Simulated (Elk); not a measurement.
# Reflection and absorption of LiBr

LiBr in the cubic space group Fm3̄m, with a = 5.501 Å. Elk computed the response with PBEsol and spin–orbit coupling, for independent particles, on a mesh of 15 × 15 × 15 k-points, with Lorentzian lines of 0.20 eV full width, widened afterwards by a Gaussian of 0.40 eV to dampen the ripples of the k-mesh. The curves follow from the dielectric function.

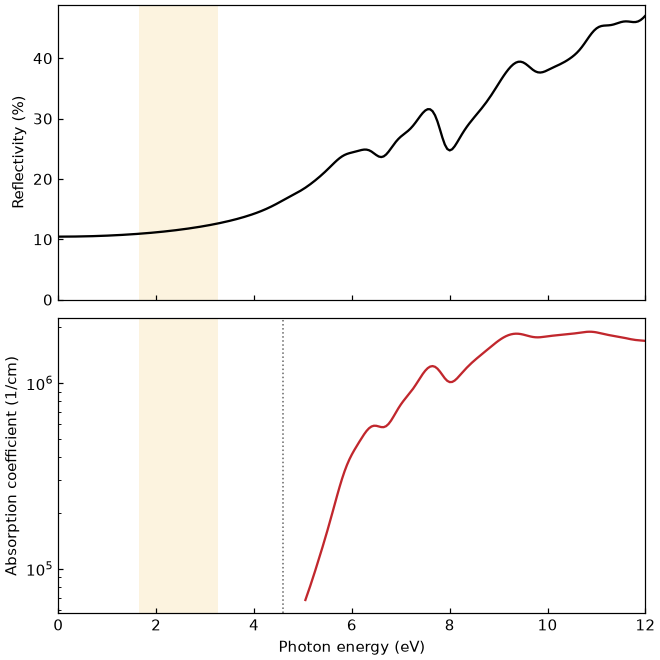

At normal incidence a surface in air reflects 11.2 % of light of 2.0 eV. The dotted line marks the smallest vertical gap on the mesh, 4.59 eV. The absorption curve is drawn from 5.0 eV on, since nearer the gap the width of the lines shapes it. At 6.0 eV the coefficient is 410000 per cm, so the intensity falls to 1/e within 24.2 nm. Visible light is shaded. All of it lies below the calculated gap, so a perfect crystal would be colourless at this level.

Small bumps, above all near the onset, can be left over from the k-mesh. The attraction between electron and hole is left out; with a gap this wide it binds excitons that shape the first part of a measured spectrum. Local fields are left out too. The gap of PBEsol is as a rule too small: direct transitions that show just above it here may need more energy in the real crystal.

Wall times in the study that this comes from, which may hold more runs than are used here (Elk, PBEsol, LAPW, spin-orbit, LiBr, 2 atoms, k-mesh 15×15×15), all on 4 threads of Arm Neoverse V2, shared host:

| run | wall time |
| --- | --- |
| SCF | 86 s |
| independent-particle spectrum | 20 s |

Each time is that of one step. Some steps read the files of earlier runs, which need not all be listed here.
